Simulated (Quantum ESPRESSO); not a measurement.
# Al: near-edge structure at the K edge

Aluminum (Al), cubic, space group Fm3̄m (No. 225); a = 4.050 Å. The nearest neighbours of the Al atom in question are 12 Al at 2.86 Å. The Al K edge was computed with PBE in Quantum ESPRESSO's XSpectra, from dipole transitions into the empty bands. One of the 8 atoms of the repeated cell carries a core hole, and the excited electron sits in the lowest empty state. The lines are broadened by a Lorentzian of 0.4 eV half width that widens to 1.75 eV at 25 eV.

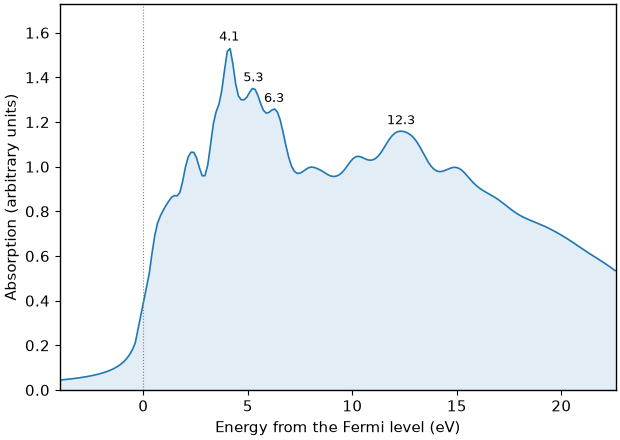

**At what energy does the curve first reach half of its greatest height?** At about 0.8 eV.

**Which states does this edge probe?** Since the electron starts in a 1s level, only empty states of p character at the Al atom show.

**At what energy does the absorption peak in the range shown?** 4.1 eV above the Fermi level.

The cell is small for a core hole: its images are 5.7 Å away. Part of the fall towards the end of the range may be lost weight, since the method's partial waves grow incomplete there.

Wall times of the underlying runs (PBE, Al, cutoff 40 Ry), all on 8 MPI ranks of Arm Neoverse N1, shared host:

| program | run | atoms | k-mesh | core hole | wall time |
| --- | --- | --- | --- | --- | --- |
| Quantum ESPRESSO's pw.x | SCF | 1 | 11×11×11 | – | 1.7 s |
| Quantum ESPRESSO's pw.x | SCF | 8 | 6×6×6 | XCH | 8.7 s |
| Quantum ESPRESSO's xspectra.x | absorption spectrum | 8 | 6×6×6 | XCH | 70 s |

Each time is that of one step. Some steps read the files of earlier runs, which need not all be listed here.

[This study's Quantum ESPRESSO runs used version 7.5.]
